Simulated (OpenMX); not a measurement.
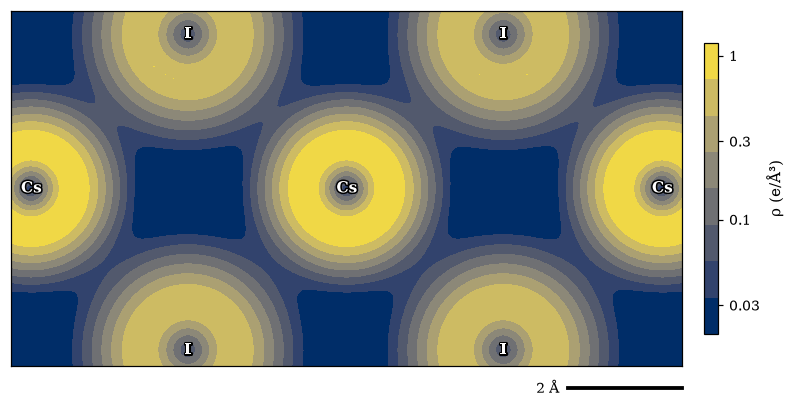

CsI. Valence electron density on the (011) plane of the conventional cell.

Space group P1; a structure from a database of computed crystals, not necessarily the ambient phase; changed on purpose from its base cell (atoms moved at random by about 0.1 A).

The calculation used OpenMX, OpenMX Kohn-Sham DFT of a periodic cell, PBE with D2, spin-orbit coupling, OpenMX 2013 LDA set.

```
Cs I
1.0
    -3.90508    0.00000   -3.90508
    -3.90508    3.90508    0.00000
     0.00000    3.90508   -3.90508
Cs I
1 1
Cartesian
  -3.9110 7.7868 -3.9165
  -3.8540 3.9979 -3.9496
```

**What do the fields say about this system?**

The plane passes through Cs and I nuclei.
Cs–I (3.87 Å): the density is about 0.06 e/Å³ at the midpoint.
Cs–I (3.96 Å): ρ is about 0.05 e/Å³ halfway.
Between the atoms the lowest density in this plane is 0.009 e/Å³.

**Does the calculation give a band gap?**

It is gapped, with a Kohn–Sham gap of 3.7 eV on the k-point mesh, an upper bound to the gap of this method.

Cost: the OpenMX run behind this (2 atoms in its input) took 2 min of wall time on one thread of Arm Neoverse V2. Command: `openmx CsI.dat -nt 1 > CsI.std`. The host was shared with other jobs.
